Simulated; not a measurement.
## Lattice dynamics of KCdF3 (Pm-3m)

Aim: the phonons of KCdF3 (Pm-3m) at a cell relaxed beforehand at this level. After the zone centre comes a 4×4×4 q mesh on a 8×8×8 k mesh.

Calculated with an electronic-structure code; DFT PBEsol, scalar-relativistic, plane waves, PAW; PAW set soft_1.

## (1) Set-up

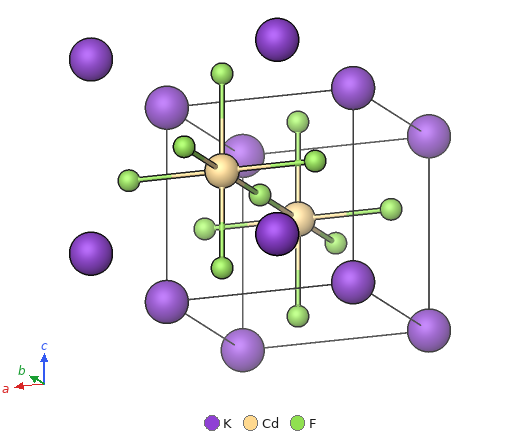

The cell as given, from a free direction (potassium purple, cadmium orange, fluorine green). 1×2×1 cells are drawn. Some periodic images of atoms are drawn too.

Structure file:

```cif
data_structure
_symmetry_space_group_name_H-M 'P 1'
_symmetry_Int_Tables_number 1
_cell_length_a 4.3854
_cell_length_b 4.3854
_cell_length_c 4.3854
_cell_angle_alpha 90.000
_cell_angle_beta 90.000
_cell_angle_gamma 90.000
_cell_volume 84.34
loop_
_atom_site_label
_atom_site_type_symbol
_atom_site_fract_x
_atom_site_fract_y
_atom_site_fract_z
_atom_site_occupancy
K1 K 0.00000 0.00000 0.00000 1
Cd2 Cd 0.50000 0.50000 0.50000 1
F3 F 0.00000 0.50000 0.50000 1
F4 F 0.50000 0.00000 0.50000 1
F5 F 0.50000 0.50000 0.00000 1
```

## (2) Linear response at the zone centre

The cell comes from relaxations at this level that are not shown. The zone centre comes first: it holds the modes that light can see, as far as symmetry allows. The response to a homogeneous field gives the Born charges and the dielectric tensor, and its change with displacement the Raman tensors.

input.yaml reads:

```yaml
crystal:
  lattice:
    - [4.3853585298, 0.0, 0.0]
    - [0.0, 4.3853585298, 0.0]
    - [0.0, 0.0, 4.3853585298]
  atoms:
    - { symbol: K, position: [0.0, 0.0, 0.0] }
    - { symbol: Cd, position: [0.5, 0.5, 0.5] }
    - { symbol: F, position: [0.0, 0.5, 0.5] }
    - { symbol: F, position: [0.5, 0.0, 0.5] }
    - { symbol: F, position: [0.5, 0.5, 0.0] }
kpoints:
  mp_grid: { grid: [8, 8, 8] }
hamiltonian:
  xc: pbesol
  pseudopotentials: { kind: paw, paw: { folder: soft_1 }, xc_functional: pbe }
scf:
  occupations: { method: fixed }
output:
  eigenvalues: true
phonons:
  method: dfpt
  dielectric: true
  rigid_motions: translations
  raman: true
```

On the command line:

```sh
> dft run input.yaml --threads 4 --pin off --max-ram 10240MiB --backend cpu --events-out ev --progress --plain --runs-dir out
```

Numbers of over 12 decimals in the logs are rounded to 6 here.

Log:

```text
Engine: dft, aarch64-unknown-linux-gnu
Pseudopotentials: kind: paw
Pseudopotential: K, paw, valence charge 9, recommended cutoff 420 eV (normal), soft_1/K.paw
Pseudopotential: Cd, paw, valence charge 20, recommended cutoff 420 eV (normal), soft_1/Cd.paw
Pseudopotential: F, paw, valence charge 7, recommended cutoff 420 eV (normal), soft_1/F.paw
Functional definition: PBEsol
  exchange = pbesol_x
  correlation = pbesol_c
Crystal: 5 atoms, lattice volume = 84.336 Å³
Basis set: ecut = 420 eV, 1647 PW (Γ), exchange–correlation on 60×60×60 points (8 copies of the dense FFT grid, shifted against one another)
Bands: 30, of which v1, the nominal top of the filled ones, is band 25 counted from 1 (24 counted from 0)
Symmetry: 48 space group operations
k-points: 170 of 512 (irreducible under 2 space group operations, time reversal used)
Non-local potential: K, projectors of the file, l = 0: 3, l = 1: 2, l = 2: 2
Non-local potential: Cd, projectors of the file, l = 0: 3, l = 1: 2, l = 2: 2, l = 3: 1
Non-local potential: F, projectors of the file, l = 0: 2, l = 1: 2, l = 2: 1
PAW form: soft (Blöchl's): semilocal exchange-correlation on the pseudo side does not see the compensation charge
PAW frozen core: K, regenerated for the run's functional, and the local potential with it (the file was generated under x = pbe(κ = 0.804, μ = 0.219515), c = pbe(β = 0.066725))
PAW frozen core: Cd, regenerated for the run's functional, and the local potential with it (the file was generated under x = pbe(κ = 0.804, μ = 0.219515), c = pbe(β = 0.066725))
PAW frozen core: F, regenerated for the run's functional, and the local potential with it (the file was generated under x = pbe(κ = 0.804, μ = 0.219515), c = pbe(β = 0.066725))
PAW one-centre angular grid: K, 110 points (default); XC on 64 Gauss nodes
PAW one-centre angular grid: Cd, 590 points (default); XC on 64 Gauss nodes
PAW one-centre angular grid: F, 110 points (default); XC on 64 Gauss nodes
Initial density: superposition of atomic densities (chi_scale 0.1, normalization cell, long waves kept (reshape's long-wave potential 0.00 eV rms))
Initial wavefunctions: pseudopotential atomic-orbital guess
Functional: x = pbesol(κ = 0.804, μ = 0.123457), c = pbesol(β = 0.046)
SCF iter   1: F=—  HF=-12114.354698 eV  |F-HF|=—  |Δ(HF+E_count)|=         —  Δρ=2.08e-1  dr2=3.07e1  ethr=3.10e-3  ⟨swp⟩=4.3  Hψ=18559  notcnv=0  defer=311
preconditioner: auto → Resta (q_TF=auto, 2.501 Å⁻¹)  ε∞=3.9  [insulator: Δε(μ)=0.661 eV  Ē_g=14.907 eV  n_scr=26 (ndim 8)  ℏωp=25.6 eV  f_vac=0.069  ε∞_Penn≈3.9]
SCF iter   2: F=—  HF=-12105.863074 eV  |F-HF|=—  |Δ(HF+E_count)|=    8.49e0  Δρ=7.21e-2  dr2=2.54e0  ethr=3.10e-3  ⟨swp⟩=4.0  Hψ=13749  notcnv=0  defer=473
SCF iter   3: F=—  HF=-12105.263579 eV  |F-HF|=—  |Δ(HF+E_count)|=   5.99e-1  Δρ=2.21e-2  dr2=4.88e-1  ethr=3.10e-3  ⟨swp⟩=2.0  Hψ=10404  notcnv=0  defer=306
SCF iter   4: F=—  HF=-12105.118533 eV  |F-HF|=—  |Δ(HF+E_count)|=   1.45e-1  Δρ=5.98e-3  dr2=4.24e-2  ethr=9.76e-4  ⟨swp⟩=2.7  Hψ=9221  notcnv=0  defer=474
SCF iter   5: F=—  HF=-12105.114992 eV  |F-HF|=—  |Δ(HF+E_count)|=   3.54e-3  Δρ=2.08e-3  dr2=3.58e-3  ethr=8.47e-5  ⟨swp⟩=2.2  Hψ=9250  notcnv=0  defer=490
SCF iter   6: F=—  HF=-12105.116638 eV  |F-HF|=—  |Δ(HF+E_count)|=   1.65e-3  Δρ=5.35e-4  dr2=1.77e-4  ethr=7.16e-6  ⟨swp⟩=2.9  Hψ=9044  notcnv=0  defer=497
SCF iter   7: F=—  HF=-12105.116760 eV  |F-HF|=—  |Δ(HF+E_count)|=   1.22e-4  Δρ=6.42e-5  dr2=2.67e-6  ethr=3.53e-7  ⟨swp⟩=2.0  Hψ=9330  notcnv=0  defer=490
SCF iter   8: F=—  HF=-12105.116769 eV  |F-HF|=—  |Δ(HF+E_count)|=   8.92e-6  Δρ=1.22e-5  dr2=1.14e-7  ethr=5.35e-9  ⟨swp⟩=2.0  Hψ=8317  notcnv=0  defer=296
SCF iter   9: F=—  HF=-12105.116770 eV  |F-HF|=—  |Δ(HF+E_count)|=   5.94e-7  Δρ=2.20e-6  dr2=4.76e-9  ethr=2.29e-10  ⟨swp⟩=2.0  Hψ=8433  notcnv=0  defer=354
SCF iter  10: F=—  HF=-12105.116770 eV  |F-HF|=—  |Δ(HF+E_count)|=   2.54e-8  Δρ=5.37e-7  dr2=3.53e-10  ethr=9.52e-12  ⟨swp⟩=2.0  Hψ=8295  notcnv=0  defer=375
SCF iter  11: F=-12105.116770 eV  HF=-12105.116770 eV  |F-HF|=4.91e-11  |Δ(HF+E_count)|=  6.42e-10  Δρ=3.55e-7  dr2=7.71e-11  ethr=1.00e-12  ⟨swp⟩=13.3  Hψ=31559  notcnv=0
SCF 1 converged in 11 iterations: F = -12105.116770 eV  dr2 = 7.71e-11
  greatest PAW one-centre occupation: 1.000 electrons in one spin orbital (limit 2), on the Cd atom at site 1 (counted from 0), in its partial waves of l = 1
DFPT response loops at Γ: preconditioner auto → none (the input reference at scf.mixing.eps_inf says where Resta's filter doesn't serve); β = 0.50; Broyden in place of MSR1
── the response to a field inside a basis, on 8×8×8 k-points: an SCF that follows is theirs, and a resumed run solves both again ──
Bands: 26, of which v1, the nominal top of the filled ones, is band 25 counted from 1 (24 counted from 0)
k-points: 20 of 512
Initial density: handed on by an earlier stage of this run
Initial wavefunctions: pseudopotential atomic-orbital guess (no wavefunctions were taken with the density)
Eigensolver: Dense (20 Hₖ)
SCF iter   1: F=—  HF=-12105.090888 eV  |F-HF|=—  |Δ(HF+E_count)|=         —  Δρ=3.96e-4  dr2=2.61e-5  ethr=1.00e-1
preconditioner: auto → Resta (q_TF=auto, 2.501 Å⁻¹)  ε∞=4.7  [insulator: Δε(μ)=3.251 eV  Ē_g=13.636 eV  n_scr=26 (ndim 8)  ℏωp=26.2 eV  f_vac=0.156  ε∞_Penn≈4.7]
SCF iter   2: F=—  HF=-12105.090888 eV  |F-HF|=—  |Δ(HF+E_count)|=   5.56e-8  Δρ=1.51e-4  dr2=7.45e-6  ethr=5.23e-8
SCF iter   3: F=—  HF=-12105.090890 eV  |F-HF|=—  |Δ(HF+E_count)|=   1.53e-6  Δρ=7.67e-5  dr2=1.35e-6  ethr=1.49e-8
SCF iter   4: F=—  HF=-12105.090890 eV  |F-HF|=—  |Δ(HF+E_count)|=   4.75e-7  Δρ=5.63e-6  dr2=1.96e-8  ethr=2.69e-9
SCF iter   5: F=—  HF=-12105.090890 eV  |F-HF|=—  |Δ(HF+E_count)|=   2.72e-9  Δρ=2.23e-6  dr2=3.53e-9  ethr=3.91e-11
SCF iter   6: F=—  HF=-12105.090890 eV  |F-HF|=—  |Δ(HF+E_count)|=   1.46e-9  Δρ=6.97e-7  dr2=6.75e-10  ethr=7.06e-12
SCF iter   7: F=-12105.090890 eV  HF=-12105.090890 eV  |F-HF|=9.09e-12  |Δ(HF+E_count)|=  8.19e-11  Δρ=1.65e-7  dr2=3.82e-11  ethr=1.35e-12
SCF 1 converged in 7 iterations: F = -12105.090890 eV  dr2 = 3.82e-11
DFPT response loops at Γ: mixed as the last ones told, above
DFPT response loops at Γ: mixed as the last ones told, above
DFPT response loops at Γ: mixed as the last ones told, above
SCF converged after 11 iterations
Free energy (F): -12105.116770 eV
Harris-Foulkes:  -12105.116770 eV  (|F-HF|=4.91e-11)
Internal energy: -12105.116770 eV  (E = F + TS)
E sigma→0 (E₀):  -12105.116770 eV
Fermi energy:    3.943386 eV
--- Per-component energies (eV) ---
  E_band       = -697.681908
  E_kinetic    = 1286.147286
  E_local      = -6505.915208  (includes V_loc(G=0)·N_el)
  E_nonlocal   = 402.929841
  E_hartree    = 2789.877534
  E_xc         = -516.046957
  E_vxc        = -652.458318  (∫ρ·V_xc dr)
  E_paw        = -5388.352096  (= ΣΔE_a)
  E_vpaw       = -808.142427  (= ΣTr[D̂ρ^β])
  E_aug_tail   = 0.002202  (compensation charges beyond the density's cutoff)
  E_ewald      = -4174.336546
  E_core_change = 0.577174  (= ΣΔE_core)
  E_smearing   = -0.000000  (= −TS)
  E_closure    = -0.000000  (closes the sum)
  Σ components = -12105.116770   (vs F -12105.116770, Δ=0.00e0)
--- Band table (eV; the first three rows and the last of 170) ---
  k-point 0: bands = [... 21 lower, 2.1032, 2.1631, 2.1631, 2.1631, 6.9032, 12.1362, 12.1362, 12.5074, ... 1 higher]
  k-point 1: bands = [... 21 lower, 2.1114, 2.1256, 2.1738, 2.1738, 7.1701, 12.1583, 12.2339, 12.5995, ... 1 higher]
  k-point 2: bands = [... 21 lower, 2.1096, 2.1096, 2.2236, 2.2236, 7.8869, 11.8975, 12.4788, 13.1197, ... 1 higher]
  k-point 169: bands = [... 21 lower, 2.5232, 2.5232, 3.9434, 3.9434, 11.5804, 11.5804, 11.5804, 12.7265, ... 1 higher]
--- Phonons (Γ-DFPT): 4 representative perturbations + reference, on 170 of 512 k-points (Σ response iterations 14) ---
  k mesh reduced under 2 symmetry operations, with k and −k counted as one. Each operation leaves every solved perturbation unchanged. A smaller set is not considered because the run solves the response to a homogeneous field
  ASR residual: 2.395e-4 → 0.000e0 eV/Å²; symmetrization residual: 8.114e-6 eV/Å²
  ASR residual per site (eV/Å²): 9.25e-5 4.97e-5 2.39e-4 2.39e-4 2.39e-4
  Γ frequencies (cm⁻¹): -42.28 -42.28 -42.28 0.00 0.00 0.00 33.47 33.47 33.47 124.46 124.46 124.46 426.91 426.91 426.91
  ε∞ (high-frequency dielectric tensor):
        2.368157     0.000000     0.000000
        0.000000     2.368157     0.000000
        0.000000     0.000000     2.368157
  softest optical mode at Γ: -42.28 cm⁻¹; the repairs (sum rule, projections) moved no ω² at Γ by more than (2.27 cm⁻¹)²
  Born effective charges Z* (e; rows j = field, columns β = displacement):
    site 0:
         1.19734   -0.00000   -0.00000
        -0.00000    1.19734    0.00000
         0.00000    0.00000    1.19734
    site 1:
         2.32397    0.00000    0.00000
         0.00000    2.32397    0.00000
         0.00000    0.00000    2.32397
    site 2:
        -1.78871    0.00000    0.00000
        -0.00000   -0.86631    0.00000
         0.00000    0.00000   -0.86631
    site 3:
        -0.86631    0.00000    0.00000
        -0.00000   -1.78871    0.00000
         0.00000    0.00000   -0.86631
    site 4:
        -0.86631   -0.00000    0.00000
         0.00000   -0.86631   -0.00000
         0.00000    0.00000   -1.78871
  Z* charge neutrality: 7.583e-8 e pre-enforcement
  k-mesh period / interband length: 35.1 Å / 1.09 Å = 32.24 at k = (0.0000, 0.0000, 0.0000), direct gap 4.740 eV — 14 or more, which is no proof of convergence
  Raman tensors (in the event stream and the table raman_tensors.tsv): an entry may err by 6.2e-4 Å², one of the second-order susceptibility by 1.2e-19 pm/V (basis, points and sum rule); their sum over the sites missed zero by 7.164e-21 Å² ahead of its enforcement
  optical modes at Γ without the LO–TO term, one row a degenerate level:
      ω (cm⁻¹)  modes    IR ((D/Å)²/amu)  static Raman (Å⁴/amu)  depolarisation
        -42.28      3             7.9145                 0.0000               —
         33.47      3             0.0000                 0.0000               —
        124.46      3             2.6828                 0.0000               —
        426.91      3            12.3898                 0.0000               —
  optical modes at Γ + LO–TO along q̂ = [1.0000, 0.0000, 0.0000]:
      ω (cm⁻¹)  modes    IR ((D/Å)²/amu)  static Raman (Å⁴/amu)  depolarisation
        -42.28      2             5.2764                 0.0000               —
         33.47      3             0.0000                 0.0000               —
         93.57      1             0.2012                 0.0000               —
        124.46      2             1.7885                 0.0000               —
        184.69      1             1.8212                 0.0000               —
        426.91      2             8.2598                 0.0000               —
        484.68      1             5.6400                 0.0000               —
  optical modes at Γ + LO–TO along q̂ = [0.0000, 1.0000, 0.0000]:
      ω (cm⁻¹)  modes    IR ((D/Å)²/amu)  static Raman (Å⁴/amu)  depolarisation
        -42.28      2             5.2764                 0.0000               —
         33.47      3             0.0000                 0.0000               —
         93.57      1             0.2012                 0.0000               —
        124.46      2             1.7885                 0.0000               —
        184.69      1             1.8212                 0.0000               —
        426.91      2             8.2598                 0.0000               —
        484.68      1             5.6400                 0.0000               —
  optical modes at Γ + LO–TO along q̂ = [0.0000, 0.0000, 1.0000]:
      ω (cm⁻¹)  modes    IR ((D/Å)²/amu)  static Raman (Å⁴/amu)  depolarisation
        -42.28      2             5.2764                 0.0000               —
         33.47      3             0.0000                 0.0000               —
         93.57      1             0.2012                 0.0000               —
        124.46      2             1.7885                 0.0000               —
        184.69      1             1.8212                 0.0000               —
        426.91      2             8.2598                 0.0000               —
        484.68      1             5.6400                 0.0000               —
```

Wall time 3.2 min (4 threads of Arm Neoverse V1, shared host); peak memory 1.8 GiB.

In the SCF lines HF is the Harris–Foulkes energy and dr2 the Hartree energy of the density residual, in eV; the loop may stop once dr2 is under the threshold and the program's other checks hold. Hψ counts applications of the Hamiltonian.

Numbers from this step:

| Item | Value |
| --- | --- |
| gap on the k-mesh | 2.960 eV |
| volume per atom | 16.87 Å³ |
| sum-rule residual before enforcement | 2.39e-4 eV/Å² |
| miss of the charge sum rule | 7.58e-8 e |
| point group | m-3m |
| highest optical mode at the zone centre (no LO-TO term) | 426.9 cm⁻¹ |
| lowest optical zone-centre mode | -42.28 cm⁻¹ |
| mean high-frequency dielectric constant | 2.368 |
| largest Born charge (third of the trace) | 2.324 e |
| top of the zone-centre spectrum with the field | 484.7 cm⁻¹ |

Without the LO-TO term. Patterns of degenerate modes are one choice out of their space. Modes at Γ, with each element's share of the kinetic energy (negative means imaginary):

```tsv
mode	frequency (cm⁻¹)	symmetry	K %	Cd %	F %
1	-42.3	T1u	64	1	36
2	-42.3	T1u	64	1	36
3	-42.3	T1u	64	1	36
4	0.0	acoustic	19	54	27
5	0.0	acoustic	19	54	27
6	0.0	acoustic	19	54	27
7	33.5	T2u	0	0	100
8	33.5	T2u	0	0	100
9	33.5	T2u	0	0	100
10	124.5	T1u	18	36	47
11	124.5	T1u	18	36	47
12	124.5	T1u	18	36	47
13	426.9	T1u	0	10	90
14	426.9	T1u	0	10	90
15	426.9	T1u	0	10	90
```

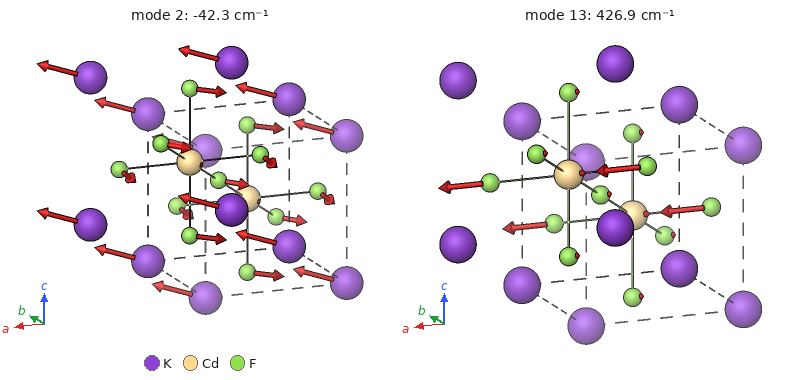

Displacement patterns of modes 2 and 13 at Γ; arrows are exaggerated. 1×2×1 cells are drawn. Some periodic images of atoms are drawn too.

Optical modes at the zone centre, without and with the macroscopic field of the longitudinal modes; each column is sorted by frequency, so a row need not hold one and the same mode. Modes with and without the field, by row:

```tsv
rank among optical modes	no field (cm⁻¹)	q along (1, 0, 0) (cm⁻¹)
1	-42.3	-42.3
2	-42.3	-42.3
3	-42.3	33.5
4	33.5	33.5
5	33.5	33.5
6	33.5	93.6
7	124.5	124.5
8	124.5	124.5
9	124.5	184.7
10	426.9	426.9
11	426.9	426.9
12	426.9	484.7
```

Born charge (rows field, columns displacement) (e), principal values of the symmetric part by kind of site:

```tsv
atom	atoms with these values	low	middle	high	mean
K1	1	1.20	1.20	1.20	1.20
Cd2	1	2.32	2.32	2.32	2.32
F3	3	-1.79	-0.87	-0.87	-1.17
```

In full for Cd2:

```
2.32 0.00 0.00
0.00 2.32 0.00
0.00 0.00 2.32
```

High-frequency dielectric tensor:

```
2.37 0.00 0.00
0.00 2.37 0.00
0.00 0.00 2.37
```

Transverse modes; imaginary modes are left out. Lines of the infrared spectrum (strongest = 100):

```tsv
position (cm⁻¹)	label	relative intensity
34	T2u	0.0
124	T1u	22
427	T1u	100
```

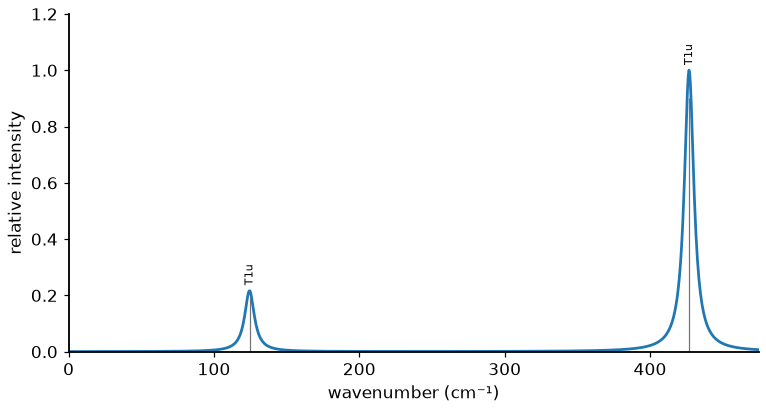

The infrared spectrum, broadened with Lorentzians of width 8 cm⁻¹; bars mark the lines.

Before it was imposed, the acoustic sum rule was missed by 2.4e-4 eV/Å² and the charge sum rule by 7.6e-8 e. Small misses are needed for a sound result but don't prove that mesh and cutoff are converged. The lowest optical mode is imaginary, 42.3i cm⁻¹, so the energy falls along it.

(Part 1 of 2 ends here.)

[Logs are printed without paths, hosts, clocks, repeated set-up lines and the standing remarks that a program may print on its own settings, such as how far it seeks lower states.]

[Hosts, paths, dates, database ids (printed as entryN), source tags and the programs' standing remarks are cut or masked in the printed files.]
